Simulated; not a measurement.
## Nudged elastic band of CH6AlNO

System: CH6AlNO.
Method: RKS PBE0-D4/def2-SVP.

Figures and captions count atoms from 1; the log counts them from 0 in places.

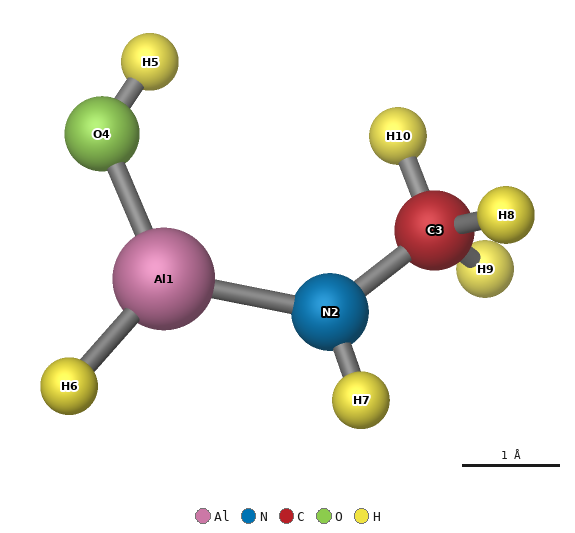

Fig. 1: The starting structure (ball-and-stick view, seen at a tilt; atoms are numbered from 1 in the order of the input). Sticks mark near contacts. Bond lengths as drawn: Al–H 1.57 Å, Al–N 1.77 Å, Al–O 1.70 Å, C–H 1.09 to 1.10 Å, C–N 1.45 Å, H–N 1.01 Å and H–O 0.95 Å.

**The input**
```yaml
crystal:
  periodic: [false, false, false]
  atoms:
    - {symbol: Al, position_ang: [-0.481512, -0.031587, 1.421810]}
    - {symbol: N, position_ang: [0.436108, -0.686548, 0.059804]}
    - {symbol: C, position_ang: [0.579260, -0.186132, -1.289075]}
    - {symbol: O, position_ang: [-1.386040, 1.396835, 1.289135]}
    - {symbol: H, position_ang: [-1.467248, 1.935971, 0.505923]}
    - {symbol: H, position_ang: [-0.469734, -0.782792, 2.803981]}
    - {symbol: H, position_ang: [0.955892, -1.540367, 0.201191]}
    - {symbol: H, position_ang: [1.619711, 0.052652, -1.540784]}
    - {symbol: H, position_ang: [0.209477, -0.893452, -2.041281]}
    - {symbol: H, position_ang: [0.004086, 0.735418, -1.410704]}
basis:
  gaussian: {orbitals: def2-SVP}
hamiltonian: {xc: pbe0, dispersion: d4}
neb:
  images: 5
  climbing: true
  max_iterations: 40
  initial_path: idpp
  final_atoms:
    - {symbol: Al, position_ang: [-0.995839, 0.032770, 1.478636]}
    - {symbol: N, position_ang: [0.547420, 0.214822, 0.175630]}
    - {symbol: C, position_ang: [0.320629, -0.260335, -1.199074]}
    - {symbol: O, position_ang: [-1.410345, 1.566167, 1.756611]}
    - {symbol: H, position_ang: [0.556674, 1.235539, 0.216336]}
    - {symbol: H, position_ang: [-1.208607, -1.524092, 1.687847]}
    - {symbol: H, position_ang: [1.444371, -0.114977, 0.519635]}
    - {symbol: H, position_ang: [1.131467, 0.026179, -1.870967]}
    - {symbol: H, position_ang: [0.224413, -1.345943, -1.195238]}
    - {symbol: H, position_ang: [-0.610183, 0.169871, -1.569416]}
```

Launched with:
```bash
dft run in.yaml --threads 4 --pin off --events-out ev --progress --plain --max-ram 9574MiB
```

**Output**
```
Functional definition: PBE0
  name "PBE0"
  cite "Adamo & Barone, J. Chem. Phys. 110, 6158 (1999) doi:10.1063/1.478522"
  cite "Perdew, Burke & Ernzerhof, Phys. Rev. Lett. 77, 3865 (1996) doi:10.1103/PhysRevLett.77.3865"
  parent pbe
  parameter a = 0.25
  parameter kappa = 0.804
  parameter beta = 0.06672455060314922
  exchange = (1 - a)*pbe_x(kappa = kappa, mu = beta*pi^2/3) + a*exact_x
  correlation = pbe_c(beta = beta)
959 factors; integrals over basis functions are off by at most 3.7e-4 eV
mean field evaluation 1: about -11246.6749 eV, gradient 7.1e1 eV
mean field evaluation 2: about -11232.5279 eV, gradient 1.1e2 eV
mean field evaluation 4: about -11256.6694 eV, gradient 3.3e0 eV
mean field evaluation 8: about -11256.7154 eV, gradient 5.5e-2 eV
mean field -11256.71540509 eV, -413.6766610612 hartree, gradient 1.1e-5 eV, S^2 0.000000; 0 other end points of the search recorded, 0 dependent functions left out
the calculation of the forces begins
reference -11256.71543408 eV, -413.6766621266 hartree; 20, 20 occupied and 70, 70 virtual orbitals, 959 factors
959 factors; integrals over basis functions are off by at most 1.3e-3 eV
mean field evaluation 16: about -11242.5520 eV, gradient 7.6e1 eV
mean field evaluation 32: about -11254.8213 eV, gradient 1.3e-5 eV
mean field -11254.82128412 eV, -413.6070533994 hartree, gradient 1.3e-5 eV, S^2 0.000000; 0 other end points of the search recorded, 0 dependent functions left out
[... from here on the field's lines of each further geometry are left out, up to the last ...]
WARN: NEB end point (image 0): max|allowed force component| = 4.226e-1 eV/Å (the criterion of neb.relax_end_points is 1.000e-2). That is over neb.f_tol: it is no minimum, so the barrier can be far off. Relax it first
WARN: NEB end point (image 6): max|allowed force component| = 3.804e-1 eV/Å (the criterion of neb.relax_end_points is 1.000e-2). That is over neb.f_tol: it is no minimum, so the barrier can be far off. Relax it first
NEB iter   1: max|band force component| = 4.919e0 eV/Å  barrier→ = 4.6471 eV  barrier← = 2.7568 eV  Δτ_max = 0.2000 Å  (189 SCF iters)
NEB iter   2: max|band force component| = 4.012e0 eV/Å  barrier→ = 4.1087 eV  barrier← = 2.2183 eV  Δτ_max = 0.2000 Å  (152 SCF iters)
NEB iter   3: max|band force component| = 6.160e0 eV/Å  barrier→ = 3.0771 eV  barrier← = 1.1868 eV  Δτ_max = 0.1004 Å  (148 SCF iters)
NEB iter   4: max|band force component| = 2.723e0 eV/Å  barrier→ = 2.6399 eV  barrier← = 0.7496 eV  Δτ_max = 0.2000 Å  (144 SCF iters)
NEB iter   5: max|band force component| = 1.120e1 eV/Å  barrier→ = 1.9663 eV  barrier← = 0.0760 eV  Δτ_max = 0.0996 Å  (143 SCF iters)
NEB iter   6: max|band force component| = 7.119e-1 eV/Å  barrier→ = 1.9528 eV  barrier← = 0.0625 eV  Δτ_max = 0.1122 Å  (140 SCF iters)
NEB iter   7: max|band force component| = 4.805e-1 eV/Å  barrier→ = 1.9524 eV  barrier← = 0.0621 eV  CI = image 5  Δτ_max = 0.1978 Å  (134 SCF iters)
NEB iter   8: max|band force component| = 1.171e0 eV/Å  barrier→ = 1.9564 eV  barrier← = 0.0661 eV  CI = image 5  Δτ_max = 0.0987 Å  (142 SCF iters)
NEB iter   9: max|band force component| = 5.098e-1 eV/Å  barrier→ = 1.9619 eV  barrier← = 0.0716 eV  CI = image 5  Δτ_max = 0.0687 Å  (142 SCF iters)
NEB iter  10: max|band force component| = 6.352e-1 eV/Å  barrier→ = 1.9730 eV  barrier← = 0.0827 eV  CI = image 5  Δτ_max = 0.0350 Å  (140 SCF iters)
NEB iter  11: max|band force component| = 3.163e-1 eV/Å  barrier→ = 1.9843 eV  barrier← = 0.0940 eV  CI = image 5  Δτ_max = 0.0393 Å  (130 SCF iters)
NEB iter  12: max|band force component| = 2.758e-1 eV/Å  barrier→ = 2.0014 eV  barrier← = 0.1111 eV  CI = image 5  Δτ_max = 0.0541 Å  (130 SCF iters)
NEB iter  13: max|band force component| = 3.297e-1 eV/Å  barrier→ = 2.0176 eV  barrier← = 0.1273 eV  CI = image 5  Δτ_max = 0.0382 Å  (128 SCF iters)
NEB iter  14: max|band force component| = 3.169e-1 eV/Å  barrier→ = 2.0332 eV  barrier← = 0.1429 eV  CI = image 5  Δτ_max = 0.0705 Å  (129 SCF iters)
NEB iter  15: max|band force component| = 2.379e-1 eV/Å  barrier→ = 2.0598 eV  barrier← = 0.1695 eV  CI = image 5  Δτ_max = 0.0350 Å  (136 SCF iters)
NEB iter  16: max|band force component| = 1.702e-1 eV/Å  barrier→ = 2.0695 eV  barrier← = 0.1792 eV  CI = image 5  Δτ_max = 0.0470 Å  (129 SCF iters)
NEB iter  17: max|band force component| = 1.752e-1 eV/Å  barrier→ = 2.0659 eV  barrier← = 0.1756 eV  CI = image 5  Δτ_max = 0.0235 Å  (126 SCF iters)
NEB iter  18: max|band force component| = 7.367e-2 eV/Å  barrier→ = 2.0668 eV  barrier← = 0.1765 eV  CI = image 5  Δτ_max = 0.0445 Å  (125 SCF iters)
NEB iter  19: max|band force component| = 6.279e-2 eV/Å  barrier→ = 2.0652 eV  barrier← = 0.1749 eV  CI = image 5  Δτ_max = 0.0471 Å  (128 SCF iters)
the calculation of the forces begins
reference -11254.81273412 eV, -413.6067391927 hartree; 20, 20 occupied and 70, 70 virtual orbitals, 960 factors
these checks for a lower state are left out or cut short: stability, starts, cluster_reference, orbital_swaps, neighbouring_geometries, increment
961 factors; integrals over basis functions are off by at most 9.0e-4 eV
mean field evaluation 1120: about -11254.7387 eV, gradient 1.6e-6 eV
mean field -11254.73871806 eV, -413.6040191527 hartree, gradient 1.7e-6 eV, S^2 0.000000; 0 other end points of the search recorded, 0 dependent functions left out
the calculation of the forces begins
reference -11254.73874856 eV, -413.6040202738 hartree; 20, 20 occupied and 70, 70 virtual orbitals, 961 factors
NEB iter  20: max|band force component| = 2.063e-2 eV/Å  barrier→ = 2.0635 eV  barrier← = 0.1732 eV  CI = image 5  CI's point: of a kind that is not told: the force calls were inconclusive, a negative curvature could not be distinguished from the path's own, the only one lies far off the path, or fixed occupations may fill a level only in part  Δτ_max = 0.0000 Å  (1267 SCF iters)
```

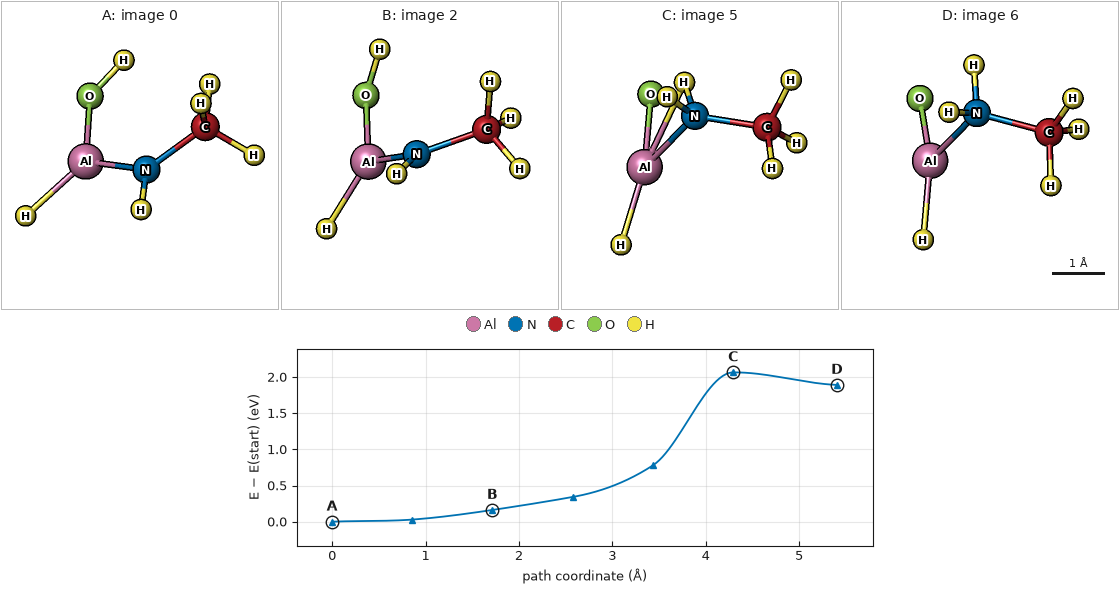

Fig. 2: Images of the last band (counted from 0; ball-and-stick, seen at a tilt) above the energy along the path; the line is a cubic interpolation that uses the forces. The highest image is number 5, 2.063 eV above the start and 0.173 eV above the end (the climbing image); the end lies 1.890 eV above the start. The path is 5.41 Å long. The band converged in 20 iterations. The end points carry forces over 0.1 eV/Å, so they aren't fully relaxed minima and the barriers are approximate.

```
Total energy: -11254.78475593 eV, -413.6057110133 hartree
Atom 0 at    -0.789920    -0.200496     1.570198 Å, force     0.002803    -0.021164    -0.011406 eV/Å
Atom 1 at     0.513870     0.063469     0.122003 Å, force     0.007907    -0.001935     0.004084 eV/Å
Atom 2 at     0.251571    -0.142914    -1.296882 Å, force    -0.000597     0.001022     0.012498 eV/Å
Atom 3 at    -0.783476     1.451786     1.654744 Å, force    -0.000715     0.022204    -0.010712 eV/Å
Atom 4 at     0.122013     1.092288     0.607714 Å, force    -0.008792    -0.003469     0.016049 eV/Å
Atom 5 at    -1.315152    -1.605876     2.049764 Å, force     0.002788     0.000890     0.004282 eV/Å
Atom 6 at     1.500206    -0.081760     0.337951 Å, force     0.001320     0.001453    -0.004213 eV/Å
Atom 7 at     0.889768     0.495057    -1.929034 Å, force     0.005214     0.000724    -0.002217 eV/Å
Atom 8 at     0.405482    -1.190990    -1.599649 Å, force    -0.003799    -0.007018    -0.005199 eV/Å
Atom 9 at    -0.794362     0.119434    -1.516808 Å, force    -0.006128     0.007293    -0.003166 eV/Å
Dipole moment:     0.453690    -0.691213    -0.549462 e Å
```

**The last band as extended XYZ (Å, eV, eV/Å)**
```
10
Properties=species:S:1:pos:R:3:forces:R:3 image=0 energy=-11256.84822
Al   -0.4815   -0.0316    1.4218    0.0448  -0.1678   0.1893
N     0.4361   -0.6865    0.0598   -0.0462   0.1944  -0.2368
C     0.5793   -0.1861   -1.2891   -0.0319  -0.1758   0.4226
O    -1.3860    1.3968    1.2891   -0.0908   0.1038   0.0609
H    -1.4672    1.9360    0.5059   -0.0585   0.1517  -0.1205
H    -0.4697   -0.7828    2.8040   -0.0049  -0.0165   0.0449
H     0.9559   -1.5404    0.2012    0.1476  -0.2481   0.0514
H     1.6197    0.0527   -1.5408    0.2774   0.0760  -0.1142
H     0.2095   -0.8935   -2.0413   -0.0884  -0.1691  -0.2435
H     0.0041    0.7354   -1.4107   -0.1491   0.2516  -0.0542
10
Properties=species:S:1:pos:R:3:forces:R:3 image=1 energy=-11256.81898
Al   -0.4963   -0.0660    1.4118    0.0124   0.0046   0.0085
N     0.4646   -0.6629    0.0404   -0.0125  -0.0135  -0.0071
C     0.4956   -0.2230   -1.3341    0.0028   0.0058   0.0063
O    -1.2510    1.4617    1.3895   -0.0075  -0.0003  -0.0187
H    -1.0757    2.1841    0.7860   -0.0378  -0.0156  -0.0162
H    -0.6872   -0.9582    2.6964    0.0401   0.0129   0.0238
H     1.0837   -1.4519    0.2009   -0.0294  -0.0332  -0.0058
H     1.4327    0.2938   -1.6184    0.0212  -0.0100   0.0161
H     0.3613   -1.0604   -2.0430   -0.0123   0.0172  -0.0117
H    -0.3277    0.4829   -1.5295    0.0230   0.0322   0.0047
10
Properties=species:S:1:pos:R:3:forces:R:3 image=2 energy=-11256.68604
Al   -0.5174   -0.0850    1.3857    0.0104   0.0056   0.0094
N     0.5526   -0.5512    0.0375   -0.0095  -0.0331  -0.0068
C     0.4088   -0.2671   -1.3716   -0.0040   0.0156   0.0000
O    -1.1133    1.5087    1.5261   -0.0239  -0.0195  -0.0308
H    -0.7218    2.2397    1.0446   -0.0670   0.0351  -0.0230
H    -0.9870   -1.1032    2.4943    0.0818   0.0202   0.0619
H     1.3310   -1.1771    0.2179   -0.0496  -0.1030  -0.0056
H     1.2038    0.3806   -1.7889    0.0391   0.0043   0.0291
H     0.3912   -1.1904   -1.9801   -0.0053   0.0284  -0.0262
H    -0.5480    0.2450   -1.5655    0.0280   0.0464  -0.0081
10
Properties=species:S:1:pos:R:3:forces:R:3 image=3 energy=-11256.50659
Al   -0.5465   -0.1342    1.3642    0.0373   0.0166  -0.0130
N     0.6210   -0.3966    0.0349    0.0107  -0.0669  -0.0144
C     0.3261   -0.3055   -1.3764    0.0119  -0.0052  -0.0153
O    -0.9545    1.4942    1.6933   -0.0486  -0.0028   0.0022
H    -0.4292    2.1167    1.1806   -0.1066   0.1392   0.0813
H    -1.2565   -1.2385    2.2419    0.0486   0.0410   0.0366
H     1.5678   -0.7135    0.2103    0.0038  -0.1369  -0.0217
H     0.9929    0.3893   -1.9212    0.0185   0.0038   0.0009
H     0.3786   -1.2827   -1.8933    0.0045   0.0078  -0.0509
H    -0.6997    0.0707   -1.5345    0.0199   0.0034  -0.0058
10
Properties=species:S:1:pos:R:3:forces:R:3 image=4 energy=-11256.07001
Al   -0.6233   -0.2192    1.4225    0.1700  -0.0535  -0.1723
N     0.5799   -0.1838    0.0736    0.0541  -0.2550  -0.0391
C     0.2629   -0.2492   -1.3329    0.0328  -0.0879  -0.0288
O    -0.7825    1.4667    1.6937   -0.0385  -0.0277   0.0326
H    -0.1349    1.6416    0.9762   -0.3079   0.5678   0.4105
H    -1.3519   -1.4335    2.1213   -0.0205   0.1229   0.0436
H     1.5742   -0.2600    0.2545    0.0792  -0.1484  -0.0732
H     0.8924    0.4284   -1.9381    0.0089  -0.0233   0.0041
H     0.3627   -1.2640   -1.7589   -0.0083  -0.0463  -0.1745
H    -0.7793    0.0731   -1.5118    0.0301  -0.0485  -0.0030
10
Properties=species:S:1:pos:R:3:forces:R:3 image=5 energy=-11254.78473
Al   -0.7899   -0.2005    1.5702    0.0028  -0.0212  -0.0114
N     0.5139    0.0635    0.1220    0.0079  -0.0019   0.0041
C     0.2516   -0.1429   -1.2969   -0.0006   0.0010   0.0125
O    -0.7835    1.4518    1.6547   -0.0007   0.0222  -0.0107
H     0.1220    1.0923    0.6077   -0.0088  -0.0035   0.0160
H    -1.3152   -1.6059    2.0498    0.0028   0.0009   0.0043
H     1.5002   -0.0818    0.3380    0.0013   0.0015  -0.0042
H     0.8898    0.4951   -1.9290    0.0052   0.0007  -0.0022
H     0.4055   -1.1910   -1.5996   -0.0038  -0.0070  -0.0052
H    -0.7944    0.1194   -1.5168   -0.0061   0.0073  -0.0032
10
Properties=species:S:1:pos:R:3:forces:R:3 image=6 energy=-11254.95792
Al   -0.8950   -0.0955    1.5391   -0.0216  -0.2318   0.0197
N     0.5606    0.1942    0.1572   -0.1945  -0.1706  -0.3190
C     0.2370   -0.1520   -1.2366    0.1162   0.1079   0.3804
O    -1.2703    1.4090    1.9821   -0.0807   0.2804   0.1040
H     0.5857    1.2068    0.2894    0.0347   0.2275   0.0542
H    -1.1135   -1.6634    1.6203    0.0047  -0.0448  -0.0061
H     1.4741   -0.1718    0.4088    0.2458  -0.0675   0.1118
H     1.0051    0.1891   -1.9327    0.2039   0.0855  -0.2105
H     0.1272   -1.2328   -1.3246   -0.0429  -0.2998  -0.0434
H    -0.7107    0.3165   -1.5030   -0.2656   0.1132  -0.0912
```

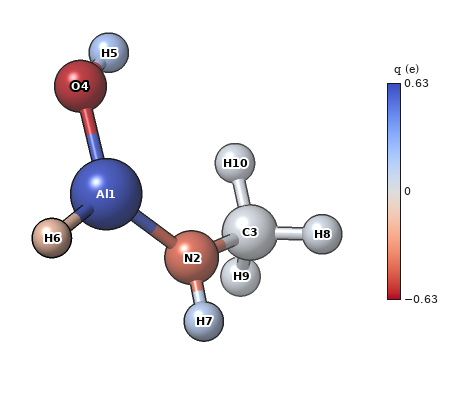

Fig. 3: Mulliken charges, as the colour of each atom (ball-and-stick view, seen at a tilt; atoms are numbered from 1 in the order of the input). By element: Al +0.60, N −0.45, C +0.04, O −0.59 and H −0.16 to +0.24 e.

**Key numbers**

- outcome: converged
- barrier, forward: 2.063 eV
- barrier, backward: 0.173 eV
- dipole moment (one image of the band): 4.77 D
- hardware: 4 threads of Arm Neoverse V1, 23 GiB of memory available, shared host
- wall time: 2.2 min (CPU time 8.2 min)
- peak memory: 0.46 GiB
